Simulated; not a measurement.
# Y5N: the cost of one run

Computed with an electronic-structure code (DFT PBE, scalar-relativistic, plane waves, PAW, unless a step's input says otherwise).

1 further run of the same task is left out (it didn't finish).

### 1 The starting structure

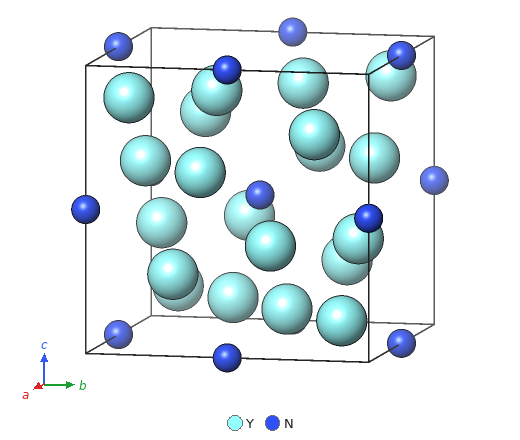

Start, viewed slightly off an axis; yttrium teal, nitrogen blue. The cell drawn here is the conventional one.

Coordinates:

```
CELL_PARAMETERS angstrom
0.00000 4.04619 4.04619
4.04619 0.00000 4.04619
4.04619 4.04619 0.00000
ATOMIC_POSITIONS crystal
Y 0.37197 0.87601 0.87601
Y 0.87601 0.87601 0.87601
Y 0.25000 0.25000 0.25000
Y 0.87601 0.87601 0.37197
Y 0.87601 0.37197 0.87601
N 0.50000 0.50000 0.50000
```

A structure generator made this guess: species swapped into a database cell of HfNi5 (F-43m, No. 216), with N on the Hf sites and Y on the Ni sites. Its size is a rough estimate.

### 2 Probe: one point on a coarse mesh

Input file input.yaml:

```yaml
crystal:
  lattice:
    - [0.0, 4.0461876, 4.0461876]
    - [4.0461876, 0.0, 4.0461876]
    - [4.0461876, 4.0461876, 0.0]
  atoms:
    - { symbol: "Y", position: [0.37197143, 0.87600952, 0.87600952] }
    - { symbol: "Y", position: [0.87600952, 0.87600952, 0.87600952] }
    - { symbol: "Y", position: [0.25, 0.25, 0.25] }
    - { symbol: "Y", position: [0.87600952, 0.87600952, 0.37197143] }
    - { symbol: "Y", position: [0.87600952, 0.37197143, 0.87600952] }
    - { symbol: "N", position: [0.5, 0.5, 0.5] }
basis:
  ecutwfc: 420
kpoints:
  mp_grid: { grid: [4, 4, 4] }
hamiltonian:
  xc: pbe
scf:
  occupations: { method: gaussian, width: 0.1 }
  lower_state_search: "off"
output:
  forces: true
  stress: true
  eigenvalues: true
```

Run with:

```console
> dft run input.yaml --threads 1 --pin off --max-ram 2560MiB --backend cpu --events-out ev --progress --plain --runs-dir out
```

What time and memory should one allow on 1 thread of AMD EPYC (Zen 3), shared host?

About 7 s, with a peak of 0.36 GiB.
